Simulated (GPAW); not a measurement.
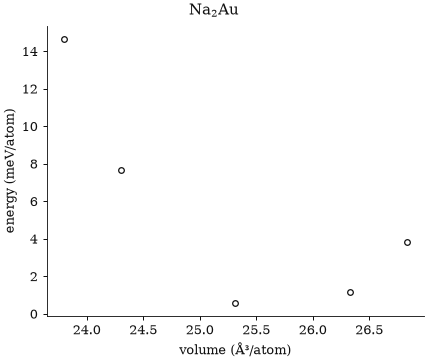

The plot gives the computed energy against volume for Na₂Au, space group I4/mcm (No. 140).

Cell as given: a = 5.927 Å, b = 5.927 Å, c = 5.927 Å, α = 102.53°, β = 102.53°, γ = 124.47°; 6 atoms.

Computed with GPAW 26.7.0: PAW DFT in plane waves, on a grid or in atomic orbitals, no spin polarisation; energies at scaled volumes of the given cell, shape and fractions fixed, counted from the fit's minimum, third-order Birch-Murnaghan fit. Level: vdW-DF-cx.

```csv
setting,value
k mesh,4×4×4
occupations,Fermi–Dirac
smearing width,0.05 eV
potentials,GPAW PAW data sets (gpaw data 1.2.1)
wave cutoff,800 eV
program settings,basis pw
```

The points at volume 24.81 Å³/atom and 25.82 Å³/atom are left out of the plot. What values does the calculation give there?

```
volume (Å³/atom)  energy (meV/atom)
           24.81               3.06
           25.82               0.03
```

Note: coarse k mesh; spin-orbit coupling left out, heavy elements; shape and atomic fractions are frozen while scaling, which makes layered, chain and framework solids too stiff.

Run time: the vdW-DF-cx equation of state behind this (6 atoms in its input) needed 10 min of wall time on one thread of Arm Neoverse V2. The host was shared, so the time is rough.
